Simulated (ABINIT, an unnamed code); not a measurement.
## CuCl (R3m): G0W0 on several meshes in ABINIT

How does the mesh move the gap of CuCl (R3m)?

Program: ABINIT 10.8.3. Level of theory: LDA and many-body steps on it, plane waves. Results are calculated unless marked as measured.

In doubt: a PseudoDojo file used here is known to give poor structures and forces, which bears on pressures, cells, forces and phonons.

**1. Set-up**

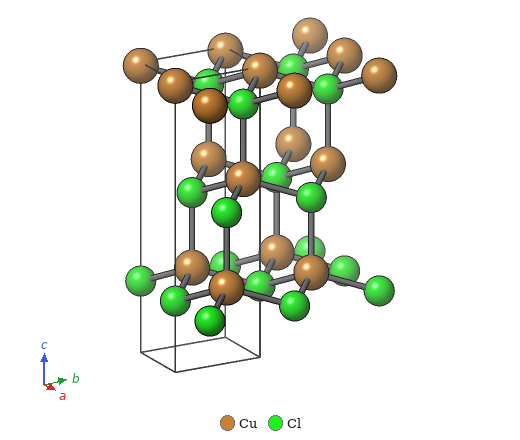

The starting structure, seen slightly off an axis (copper orange, chlorine green). 2×2×1 cells are drawn. This picture shows the conventional cell, with its axes. Bonds to atoms that aren't drawn are left out. Some periodic images of atoms are drawn too.

Structure file:

```cif
data_structure
_symmetry_space_group_name_H-M 'P 1'
_symmetry_Int_Tables_number 1
_cell_length_a 3.7837
_cell_length_b 3.7837
_cell_length_c 3.7837
_cell_angle_alpha 60.886
_cell_angle_beta 60.886
_cell_angle_gamma 60.886
_cell_volume 39.07
loop_
_atom_site_label
_atom_site_type_symbol
_atom_site_fract_x
_atom_site_fract_y
_atom_site_fract_z
_atom_site_occupancy
Cu1 Cu 0.98729 0.98729 0.98729 1
Cl2 Cl 0.24571 0.24571 0.24571 1
```

The cell and positions are those that the Materials Project relaxed with its own functionals (PBE, PBE+U or r2SCAN), kept fixed. This is not the form that CuCl usually takes at ambient conditions.

**2. Empty states on the mesh, 4×4×4 mesh, 109 bands**

This step: ABINIT 10.8.3; DFT, LDA, plane waves, norm-conserving pseudopotentials.

The sums over transitions need many empty states on a uniform mesh; this step solves for them.

run.abi

```
acell 3*1.0 Angstrom
rprim 
  1.917158992637 1.106872260478 3.068559507900
  -1.917158992637 1.106872260478 3.068559507900
  -0.000000000000 -2.213744520957 3.068559507900
ntypat 2
znucl 29 17
natom 2
typat 1 2
xred 
  0.987294000000 0.987294000000 0.987294000000
  0.245706000000 0.245706000000 0.245706000000
pp_dirpath "pseudos"
pseudos "Cu.upf, Cl.upf"
ecut 38
ngkpt 4 4 4
nshiftk 1
shiftk 0 0 0
kptopt 1
chksymbreak 0
irdden 1
istwfk *1
nband 109
prtvol 0
optdriver 6
gwr_task "HDIAGO"
paral_kgb 0
occopt 1
indata_prefix "in"
outdata_prefix "out"
tmpdata_prefix "tmp"
```

Started as:

```
$ OMP_NUM_THREADS=1 mpirun -n 4 abinit run.abi > log
```

Numbers of over 12 decimals in the logs are rounded to 6 here.

Log:

```text
.Version 10.8.3 of ABINIT. v10.8.2 released Aug 2026.

 Symmetries : space group R3 m (#160); Bravais hR (rhombohedral)
[... echo of the input left out ...]
== DATASET  1 ==================================================================
-   mpi_nproc: 4, omp_nthreads: 1 (-1 if OMP is not activated)

--- !DatasetInfo
iteration_state: {dtset: 1, }
dimensions: {natom: 2, nkpt: 13, mband: 109, nsppol: 1, nspinor: 1, nspden: 1, mpw: 2970, }
cutoff_energies: {ecut:  38.0, pawecutdg:  -1.0, }
[...]
Direct band gap semiconductor
 Fundamental gap:     0.395 (eV)
   VBM:     4.199 (eV) at k: [ 0.0000E+00,  0.0000E+00,  0.0000E+00]
   CBM:     4.594 (eV) at k: [ 0.0000E+00,  0.0000E+00,  0.0000E+00]
 Direct gap:         0.395 (eV) at k: [ 0.0000E+00,  0.0000E+00,  0.0000E+00]

== END DATASET(S) ==============================================================
================================================================================

 -outvars: echo values of variables after computation  --------
           etotal      0.0000000000E+00
            nband         109
             nkpt          13
          spgroup         160
 [... the other variables as echoed above ...]

 Calculation completed.
```

Run time: 75 s. Hardware: 4 MPI ranks of Arm Neoverse V1, shared host; peak memory 2.1 GiB; 5 min of CPU time.

This step gave:

```
gap                                                           : 0.3953 eV
k of the valence top                                          : 0, 0, 0
k of the conduction bottom                                    : 0, 0, 0
least direct gap                                              : 0.3953 eV
k points computed                                             : 13
lowest point of the top converged band, above the valence top : 89.1996 eV
```

On this mesh the gap is 0.395 eV.

The density comes from a self-consistent run that is not shown.

**3. Screening, 4×4×4 mesh, 49 bands, screening to 114.3 eV**

The RPA dielectric matrix is built and inverted for each q.

This step: RPA screening on LDA, plane waves, norm-conserving pseudopotentials.

Changes to run.abi since step 2:

```diff
@@ -20,10 +20,11 @@
 chksymbreak 0
-irdden 1
 istwfk *1
-nband 109
-prtvol 0
-optdriver 6
-gwr_task "HDIAGO"
-paral_kgb 0
 occopt 1
+irdwfk 1
+optdriver 3
+nband 49
+ecuteps 4.2
+inclvkb 2
+awtr 1
+symchi 1
 indata_prefix "in"
```

Log:

```text
.Version 10.8.3 of ABINIT. v10.8.2 released Aug 2026.

 Symmetries : space group R3 m (#160); Bravais hR (rhombohedral)
[... echo of the input left out ...]
== DATASET  1 ==================================================================
-   mpi_nproc: 4, omp_nthreads: 1 (-1 if OMP is not activated)

--- !DatasetInfo
iteration_state: {dtset: 1, }
dimensions: {natom: 2, nkpt: 13, mband: 49, nsppol: 1, nspinor: 1, nspden: 1, mpw: 2970, }
cutoff_energies: {ecut:  38.0, pawecutdg:  -1.0, }
electrons: {nelect:   2.60000000E+01, charge:   0.00000000E+00, occopt:   1.00000000E+00, tsmear:   1.00000000E-02, }

 SCREENING: Calculation of the susceptibility and dielectric matrices

 Based on a program developped by R.W. Godby, V. Olevano, G. Onida, and L. Reining.
 Incorporated in ABINIT by V. Olevano, G.-M. Rignanese, and M. Torrent.
.Using double precision arithmetic ; gwpc =  8

[... cell and pseudopotentials left out ...]
--------------------------------------------------------------------------------

 ==== K-mesh for the wavefunctions ====
 Number of points in the irreducible wedge :    13
[... list of points left out ...]
 Together with  6 symmetry operations and time-reversal symmetry
 yields    64 points in the full Brillouin Zone.

 ==== Q-mesh for the screening function ====
 Number of points in the irreducible wedge :    13
[... list of points left out ...]
 Together with  6 symmetry operations and time-reversal symmetry
 yields    64 points in the full Brillouin Zone.

 setmesh: FFT mesh size selected  =    27x   27x   27
          total number of points  =        19683

 vcoul_init : cutoff-mode = AUXILIARY_FUNCTION
 q-points for optical limit:   1
     1)      0.000010    0.000020    0.000030

- screening: taking advantage of time-reversal symmetry
- Maximum band index for partially occupied states nbvw = 13
- Remaining bands to be divided among processors   nbcw = 36
- Number of bands treated by each node ~9

 Number of electrons calculated from density =   26.0000; Expected =   26.0000
 average of density, n =  0.098613
 r_s =    1.3427
 omega_plasma =   30.2917 [eV]

 calculating chi0 at frequencies [eV] :
  1    0.000000E+00    0.000000E+00
  2    0.000000E+00    3.029167E+01

--------------------------------------------------------------------------------
  q-point number  1        q = ( 0.000000, 0.000000, 0.000000) [r.l.u.]
--------------------------------------------------------------------------------
[... chi0 elements left out ...]
 For q-point:  0.000010 0.000020 0.000030
  dielectric constant =  23.7879
  dielectric constant without local fields =  24.3307

  Average fulfillment of the sum rule on Im[epsilon] for q-point    1 :     30.26  [%]
[... wings left out ...]
  q-point number  2        q = ( 0.250000, 0.000000, 0.000000) [r.l.u.]
--------------------------------------------------------------------------------
[... chi0 elements left out ...]
  Average fulfillment of the sum rule on Im[epsilon] for q-point    2 :     40.41  [%]

 [... 11 further q-points ...]
```

The job ended after 20 s (4 MPI ranks; peak memory 0.68 GiB).

This step gave:

```
ε∞ with local fields, on this mesh, along the program's q direction : 23.79
the same without local fields                                       : 24.33
plasma frequency                                                    : 30.29 eV
plane waves in the screening matrix                                 : 113
```

Local fields lower ε∞ by 2 %. On a Γ-centred mesh this coarse the value itself is usually too large, while a short band sum pulls it down.

**4. 4×4×4**

The self-energy is evaluated for the states that the input lists, and the levels follow from it, in one-shot runs by the linearised quasiparticle equation.

This step: G0W0 on LDA, plane waves, norm-conserving pseudopotentials.

Changes to run.abi since step 3:

```diff
@@ -23,8 +23,15 @@
 irdwfk 1
-optdriver 3
+optdriver 4
 nband 49
+gwcalctyp 0
+ecutsigx 38
+symsigma 1
+nkptgw 1
+kptgw 
+  0.0000000000 0.0000000000 0.0000000000
+bdgw 
+  12 16
 ecuteps 4.2
-inclvkb 2
-awtr 1
-symchi 1
+irdscr 1
+ppmodel 1
 indata_prefix "in"
```

Log:

```text
.Version 10.8.3 of ABINIT. v10.8.2 released Aug 2026.

 Symmetries : space group R3 m (#160); Bravais hR (rhombohedral)
[... echo of the input left out ...]
== DATASET  1 ==================================================================
-   mpi_nproc: 4, omp_nthreads: 1 (-1 if OMP is not activated)

--- !DatasetInfo
iteration_state: {dtset: 1, }
dimensions: {natom: 2, nkpt: 13, mband: 49, nsppol: 1, nspinor: 1, nspden: 1, mpw: 2970, }
cutoff_energies: {ecut:  38.0, pawecutdg:  -1.0, }
electrons: {nelect:   2.60000000E+01, charge:   0.00000000E+00, occopt:   1.00000000E+00, tsmear:   1.00000000E-02, }

 SIGMA: Calculation of the GW corrections

 Based on a program developped by R.W. Godby, V. Olevano, G. Onida, and L. Reining.
 Incorporated in ABINIT by V. Olevano, G.-M. Rignanese, and M. Torrent.
.Using double precision arithmetic ; gwpc =  8

[... cell and pseudopotentials left out ...]
--------------------------------------------------------------------------------

 ==== K-mesh for the wavefunctions ====
 Number of points in the irreducible wedge :    13
[... list of points left out ...]
 Together with  6 symmetry operations and time-reversal symmetry
 yields    64 points in the full Brillouin Zone.

 ==== Q-mesh for screening function ====
 Number of points in the irreducible wedge :    13
[... list of points left out ...]
 Together with  6 symmetry operations and time-reversal symmetry
 yields    64 points in the full Brillouin Zone.

 vcoul_init : cutoff-mode = AUXILIARY_FUNCTION
 q-points for optical limit:   1
     1)      0.000010    0.000020    0.000030
 setmesh: FFT mesh size selected  =    40x   40x   40
          total number of points  =        64000

 Number of electrons calculated from density =   26.0000; Expected =   26.0000
 average of density, n =  0.098613
 r_s =    1.3427
 omega_plasma =   30.2917 [eV]

 === KS Band Gaps ===
  >>>> For spin  1
   Minimum direct gap =   0.3953 [eV], located at k-point      :   0.0000  0.0000  0.0000
   Fundamental gap    =   0.3953 [eV], Top of valence bands at :   0.0000  0.0000  0.0000
                                       Bottom of conduction at :   0.0000  0.0000  0.0000
 SIGMA fundamental parameters:
 PLASMON POLE MODEL  1
 number of plane-waves for SigmaX                 2921
 number of plane-waves for SigmaC and W            113
 number of plane-waves for wavefunctions          2921
 number of bands                                    49
 number of independent spin polarizations            1
 number of spinorial components                      1
 number of k-points in IBZ                          13
 number of q-points in IBZ                          13
 number of symmetry operations                       6
 number of k-points in BZ                           64
 number of q-points in BZ                           64
 number of frequencies for dSigma/dE                 9
 frequency step for dSigma/dE [eV]                0.25
 number of omega for Sigma on real axis              0
 max omega for Sigma on real axis  [eV]           0.00
 zcut for avoiding poles [eV]                     0.10

 EPSILON^-1 parameters (SCR file):
 dimension of the eps^-1 matrix on file            113
 dimension of the eps^-1 matrix used               113
 number of plane-waves for wavefunctions          2921
 number of bands                                    49
 number of q-points in IBZ                          13
 number of frequencies                               2
 number of real frequencies                          1
 number of imag frequencies                          1

 matrix elements of self-energy operator (all in [eV])

 Perturbative Calculation

--- !SelfEnergy_ee
iteration_state: {dtset: 1, }
kpoint     : [   0.000,    0.000,    0.000, ]
spin       : 1
KS_gap     :    0.395
QP_gap     :    1.537
Delta_QP_KS:    1.142
data: !SigmaeeData |
     Band     E0 <VxcDFT>   SigX SigC(E0)      Z dSigC/dE  Sig(E)    E-E0       E
       12   4.199 -28.327 -35.313   6.421   0.739  -0.354 -28.745  -0.417   3.781
       13   4.199 -28.327 -35.313   6.421   0.739  -0.354 -28.745  -0.417   3.781
       14   4.594 -11.479  -6.850  -3.731   0.808  -0.238 -10.754   0.725   5.319
       15  10.662 -11.649  -6.002  -4.249   0.807  -0.239 -10.521   1.128  11.790
       16  10.662 -11.649  -6.002  -4.249   0.807  -0.239 -10.521   1.128  11.790

== END DATASET(S) ==============================================================
================================================================================

 -outvars: echo values of variables after computation  --------
           etotal      0.0000000000E+00
            nband          49
             nkpt          13
          spgroup         160
 [... the other variables as echoed above ...]

 Calculation completed.
```

It took 3.3 s on 4 MPI ranks; peak memory 0.51 GiB; 13 s of CPU time.

Numbers from this step:

```
G0W0 gap on the points computed              : 1.538 eV
starting gap on the mesh                     : 0.3953 eV
k of the valence top                         : 0, 0, 0
k of the conduction bottom                   : 0, 0, 0
Z at the valence top                         : 0.739
Z at the conduction bottom                   : 0.808
least direct G0W0 gap on the computed points : 1.538 eV
```

The gap on the mesh goes from 0.40 eV to 1.54 eV, a correction of +1.14 eV.

**5. Empty states on the mesh, 6×6×6 mesh, 53 bands**

This step: DFT, LDA, plane waves, norm-conserving pseudopotentials.

Changes to run.abi since step 4:

```diff
@@ -15,3 +15,3 @@
 ecut 38
-ngkpt 4 4 4
+ngkpt 6 6 6
 nshiftk 1
@@ -20,18 +20,10 @@
 chksymbreak 0
+iscf -2
+irdden 1
 istwfk *1
-occopt 1
-irdwfk 1
-optdriver 4
-nband 49
-gwcalctyp 0
-ecutsigx 38
-symsigma 1
-nkptgw 1
-kptgw 
-  0.0000000000 0.0000000000 0.0000000000
-bdgw 
-  12 16
-ecuteps 4.2
-irdscr 1
-ppmodel 1
+nband 53
+nbdbuf 4
+tolwfr 1e-09
+nstep 60
+prtvol 0
 indata_prefix "in"
```

Log:

```text
.Version 10.8.3 of ABINIT. v10.8.2 released Aug 2026.

 Symmetries : space group R3 m (#160); Bravais hR (rhombohedral)
[... echo of the input left out ...]
== DATASET  1 ==================================================================
-   mpi_nproc: 4, omp_nthreads: 1 (-1 if OMP is not activated)

--- !DatasetInfo
iteration_state: {dtset: 1, }
dimensions: {natom: 2, nkpt: 32, mband: 53, nsppol: 1, nspinor: 1, nspden: 1, mpw: 2966, }
cutoff_energies: {ecut:  38.0, pawecutdg:  -1.0, }
[...]
1.31507    1.34529    1.34529    1.54843    1.61253    1.61253    1.71125    1.71125
   1.72057    1.75221    1.75221    1.76679    1.84006    1.89904    1.90656    1.90656
   1.91849    1.91849    1.92332    1.95711    1.95757
 prteigrs : prtvol=0 or 1, do not print more k-points.

== END DATASET(S) ==============================================================
================================================================================

 -outvars: echo values of variables after computation  --------
            nband          53
             nkpt          32
          spgroup         160
 [... the other variables as echoed above ...]

 Calculation completed.
```

Run time: 27 s. Hardware: 4 MPI ranks; peak memory 0.32 GiB.

Numbers from this step:

- gap: 0.3954 eV
- k of the valence top: 0, 0, 0
- k of the conduction bottom: 0, 0, 0
- least direct gap: 0.3954 eV
- k points computed: 32
- lowest point of the top converged band, above the valence top: 45.85 eV

On this mesh the gap is 0.395 eV.

[end of part 1 of 2]

[Paths, hosts, dates, memory and timing lines, banners, echoed tables and standing remarks are left out of the program output.]

[Logs are printed without paths, hosts, clocks, repeated set-up lines and the standing remarks that a program may print on its own settings, such as how far it seeks lower states.]

[Runs of the session that timed out or met a known fault of the program may be left out.]

[Hosts, paths, dates, database ids (printed as entryN), source tags and the programs' standing remarks are cut or masked in the printed files.]

[G0W0 gaps are taken among the corrected bands and points alone; a level outside them can change the order at an edge.]

[Where the unnamed code stands beside ABINIT at settings called matched, ABINIT's density can come from a denser mesh and the files from another edition; pairs whose starting gaps differed by over 0.03 eV were left out, so agreement reads better than it is.]
